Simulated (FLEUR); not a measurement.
**A series of single points on Al$_{2}$Pt**

System: Al$_{2}$Pt (Fm-3m, 3 atoms in the cell).
Method: Kohn-Sham DFT of a periodic cell, PBE, all-electron, no spin polarisation (FLEUR MaX-R8.1 (later development tree)).

The 5 runs differ only in the geometry, by an even scaling of the cell at fixed fractional positions. The structure derives from an entry of the Crystallography Open Database.

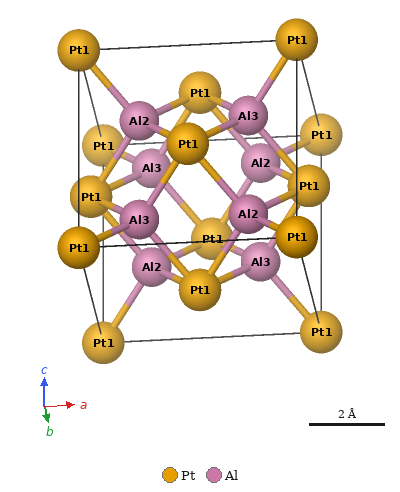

Figure 1. The structure of run 3 (ball-and-stick view of the cell 4 times as large as that of the calculation, set on its symmetry axes, seen at an oblique angle; atoms are numbered from 1 in the order of the input).

**Input of run 3**
```
<?xml version="1.0" encoding="UTF-8" standalone="no"?>
<fleurInput fleurInputVersion="0.39">
   <comment>
      Al2Pt                                                                                               
   </comment>
   <calculationSetup>
      <cutoffs Kmax="5.57" Gmax="17.3" GmaxXC="17.3" numbands="0"/>
      <scfLoop itmax="60" minDistance="0.00001" maxIterBroyd="15" imix="Anderson" alpha="0.05" precondParam="0.0" spinf="2.0" sdNocoIR="T"/>
      <coreElectrons ctail="T" frcor="F" kcrel="0" coretail_lmax="0"/>
      <xcFunctional name="pbe" relativisticCorrections="F"/>
      <magnetism jspins="1"/>
      <soc l_soc="F" theta="0.0" phi="0.0" spav="F"/>
      <expertModes spex="0" secvar="F"/>
      <geometryOptimization l_f="F" forcealpha="1.0" forcemix="BFGS" epsdisp="0.00001" epsforce="0.00001"/>
      <ldaU l_linMix="F" mixParam="0.05" spinf="1.0"/>
   </calculationSetup>
   <cell>
      <bzIntegration valenceElectrons="40.0" mode="hist" fermiSmearingEnergy="0.00183747">
         <kPointListSelection listName="default-1"/>
         <!-- k-points included here -->
         <xi:include xmlns:xi="http://www.w3.org/2001/XInclude" href="kpts.xml"> </xi:include>
      </bzIntegration>
      <!-- symmetry operations included here -->
      <xi:include xmlns:xi="http://www.w3.org/2001/XInclude" href="sym.xml"> </xi:include>
      <bulkLattice scale="1.0000000000">
         <bravaisMatrix>
            <row-1>    0.0000000000000000     5.5841406981930000     5.5841406981930000</row-1>
            <row-2>    5.5841406981930000     0.0000000000000000     5.5841406981930000</row-2>
            <row-3>    5.5841406981930000     5.5841406981930000     0.0000000000000000</row-3>
         </bravaisMatrix>
      </bulkLattice>
   </cell>
   <atomSpecies>
      <species name="Platinum (Pt)" element="Pt" atomicNumber="78">
         <mtSphere radius="2.42" gridPoints="879" logIncrement="0.015"/>
         <atomicCutoffs lmax="10" lnonsphr="10"/>
         <electronConfig flipSpins="F">
            <coreConfig>(1s1/2) (2s1/2) (2p1/2) (2p3/2) (3s1/2) (3p1/2) (3p3/2) (4s1/2) (3d3/2) (3d5/2) (4p1/2) (4p3/2) (4d3/2) (4d5/2) (4f5/2) (4f7/2)</coreConfig>
            <valenceConfig>(5s1/2) (5p1/2) (5p3/2) (6s1/2) (5d3/2) (5d5/2)</valenceConfig>
            <stateOccupation state="(6s1/2)" spinUp="0.500000" spinDown="0.500000"/>
            <stateOccupation state="(5d3/2)" spinUp="1.800000" spinDown="1.800000"/>
            <stateOccupation state="(5d5/2)" spinUp="2.700000" spinDown="2.700000"/>
         </electronConfig>
         <energyParameters s="6" p="6" d="5" f="5"/>
         <lo type="SCLO" l="0" n="5" eDeriv="0"/>
         <lo type="SCLO" l="1" n="5" eDeriv="0"/>
         <lo type="SCLO" l="1" n="5" eDeriv="1"/>
         <lo type="SCLO" l="2" n="5" eDeriv="2"/>
         <lo type="SCLO" l="3" n="5" eDeriv="2"/>
      </species>
      <species name="Aluminum (Al)" element="Al" atomicNumber="13">
         <mtSphere radius="1.76" gridPoints="603" logIncrement="0.019"/>
         <atomicCutoffs lmax="8" lnonsphr="8"/>
         <electronConfig flipSpins="F">
            <coreConfig>(1s1/2)</coreConfig>
            <valenceConfig>(2s1/2) (2p1/2) (2p3/2) (3s1/2) (3p1/2) (3p3/2)</valenceConfig>
            <stateOccupation state="(3p1/2)" spinUp="0.166667" spinDown="0.166667"/>
            <stateOccupation state="(3p3/2)" spinUp="0.333333" spinDown="0.333333"/>
         </electronConfig>
         <energyParameters s="3" p="3" d="3" f="4"/>
         <lo type="SCLO" l="0" n="2" eDeriv="0"/>
         <lo type="SCLO" l="1" n="2" eDeriv="0"/>
         <lo type="SCLO" l="2" n="3" eDeriv="2"/>
         <lo type="SCLO" l="3" n="4" eDeriv="2"/>
      </species>
   </atomSpecies>
   <atomGroups>
      <atomGroup species="Platinum (Pt)">
         <relPos label="                   1">.0000000000 .0000000000 .0000000000</relPos>
         <force calculate="T" relaxXYZ="TTT"/>
      </atomGroup>
      <atomGroup species="Aluminum (Al)">
         <relPos label="                   2">-1.000/4.000 -1.000/4.000 -1.000/4.000</relPos>
         <relPos label="                   3">1.000/4.000 1.000/4.000 1.000/4.000</relPos>
         <force calculate="T" relaxXYZ="TTT"/>
      </atomGroup>
   </atomGroups>
   <output dos="F" band="F" slice="F">
      <checks vchk="F" cdinf="F"/>
      <bandDOS minEnergy="-.5*Htr" maxEnergy="0.5*Htr" sigma="0.015" storeEVData="T"/>
      <vacuumDOS vacdos="F" integ="F" star="F" nstars="0" locx1="0.0" locy1="0.0" locx2="0.0" locy2="0.0" nstm="0" tworkf="0.0"/>
      <unfoldingBand unfoldBand="F" supercellX="1" supercellY="1" supercellZ="1"/>
      <plotting iplot="0" polar="F">
         <plot TwoD="T" vec1="  1.0  0.0  0.0" vec2="  0.0  1.0  0.0" vec3="  0.0  0.0  1.0" zero="  0.0  0.0  0.0" file="plot"/>
      </plotting>
      <chargeDensitySlicing numkpt="0" minEigenval="0.0" maxEigenval="0.0" nnne="0" pallst="F"/>
      <specialOutput eonly="F"/>
      <moessbauerParams electricFieldGradient="T" isomerShift="T" coreHyperfine="T" valenceHyperfine="T"/>
      <magneticCircularDichroism mcd="F" energyLo="-10.0" energyUp="0.0"/>
   </output>
  <!-- We include the file relax.xml here to enable relaxations (see documentation) -->
  <xi:include xmlns:xi="http://www.w3.org/2001/XInclude" href="relax.xml"> <xi:fallback/> </xi:include>
</fleurInput>
```

Command:
```bash
inpgen -f crystal.txt -profile fastHighL; fleur_MPI
```

Run 4 has the same physical settings and fractional positions; its lattice vectors (Å) are:
```
   0.000000    2.993886    2.993886
   2.993886    0.000000    2.993886
   2.993886    2.993886    0.000000
```

**Results, with one run withheld**

```csv
run,volume per atom (Å³),"free energy per atom, from the lowest run given (meV)"
1,16.170,46.42
2,16.514,23.74
3,17.202,0.00
4,17.890,?
5,18.234,8.13
```

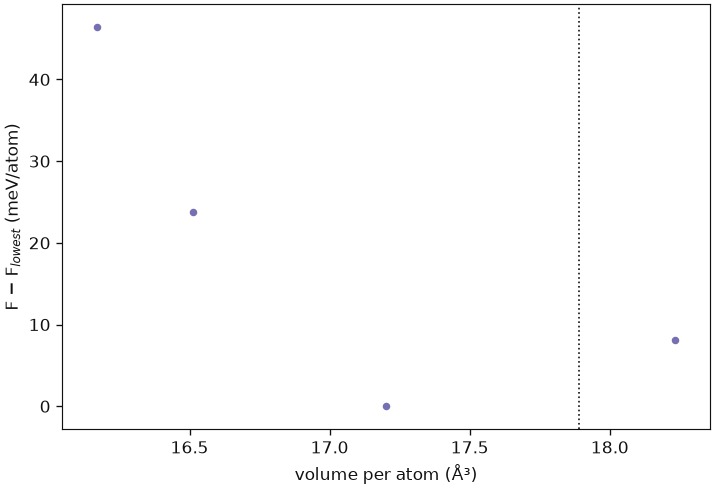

Figure 2. Free energy per atom of the runs given; the dotted line marks run 4.

Estimate the energy of run 4 from the others.

A quadratic polynomial in V^(−2/3) (the Birch–Murnaghan form), fitted to the 4 runs given, misses them by at most 0.06 meV per atom. With x = V^(−2/3) − 0.15125 Å⁻², it reads F = 4.2328 + 4466.6 x + 7.2917e+05 x² (meV per atom). At run 4 it gives 0.29 meV per atom, and the run itself gives 0.39. The fit has its minimum at 17.530 Å³ per atom, where V d²F/dV² gives 130 GPa: the bulk modulus at this level, since symmetry fixes the shape and the positions.

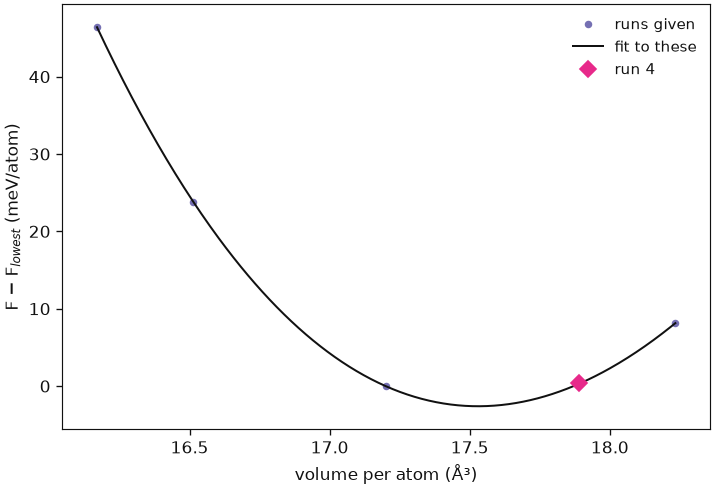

Figure 3. The fit and the withheld run.

**Output (run 4)**
```
Welcome to FLEUR        (www.flapw.de)
      MaX-Release 8.1          (www.max-centre.eu)

 ========== k-point set info ==========
 Selected k-point list: default-1
 k-point list type: mesh
 8 x 8 x 8
 Number of k points: 29

 ------------Calculation Setup---------------------------
 Number of MPI-tasks      :            1
 Number of PE/node        :            1
 Number of OMP-threads    :            1
 Most efficient MPI parallelization for:
           1          29
 Additional eigenvalue parallelization possible
 Number of basis functions:         1172
 Approximate size of matrices (H+S) per k-point:         0.020 GB
 --------------------------------------------------------

 Iteration:     1   Distance:      12.66442926 me/bohr^3

 Iteration:     2   Distance:      10.84212593 me/bohr^3

 Iteration:     3   Distance:       4.97514052 me/bohr^3

 Iteration:     4   Distance:       2.30720445 me/bohr^3

 Iteration:     5   Distance:       1.01186190 me/bohr^3

 Iteration:     6   Distance:       0.19152286 me/bohr^3

 Iteration:     7   Distance:       0.17932816 me/bohr^3

 Iteration:     8   Distance:       0.02616425 me/bohr^3

 Iteration:     9   Distance:       0.01638586 me/bohr^3

 Iteration:    10   Distance:       0.01728854 me/bohr^3

 Iteration:    11   Distance:       0.00416926 me/bohr^3

 Iteration:    12   Distance:       0.00454766 me/bohr^3

 Iteration:    13   Distance:       0.00014776 me/bohr^3

 Iteration:    14   Distance:       0.00036511 me/bohr^3

 Iteration:    15   Distance:       0.00001935 me/bohr^3

 Iteration:    16   Distance:       0.00001735 me/bohr^3

 Iteration:    17   Distance:       0.00000664 me/bohr^3

 ********************************************************************
 Run finished successfully
 Stop message:
   all done
 ********************************************************************
```

Notes: Spin–orbit coupling is left out, which matters for Pt.

Cost: 5 timed runs behind this (PBE equation of state; inputs of 3 atoms) took 4.2 to 5.2 min of wall time each (median 4.5 min), on one thread of Intel Xeon Platinum 8259CL (Skylake/Cascade Lake). The hosts were shared, so the times are rough.
